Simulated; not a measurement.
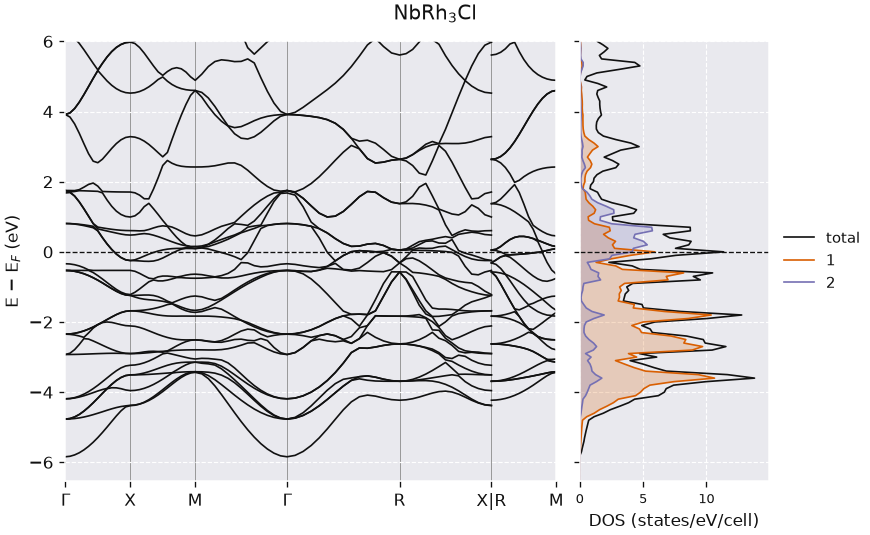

Band structure and density of states. Energies are counted from the Fermi level. The partial curves are projected on Löwdin-orthogonalised atomic shells.

Structure: NbRh₃Cl, space group Pm-3m, 5 atoms in the cell.

DFT PBE, scalar-relativistic, plane waves, PAW, no spin polarisation, 8×8×8 k mesh, 420 eV cutoff.

Assign each number in the legend. The candidates: Nb 4d, Rh 4d.

1 is Rh 4d; 2 is Nb 4d.

Is there a gap at the Fermi level?

A metal: bands cross the Fermi level along this path.

The structure is an invented one, so it need not be a known or stable phase. The electron count is odd and the run has no spin polarisation, so a magnetic state may lie lower.

The PBE single point behind this (5 atoms in its input) needed 76 s of wall time on one thread of Intel Xeon Platinum 8259CL (Skylake/Cascade Lake), with a peak memory of 0.54 GiB. The host was shared, and the program was a development build.
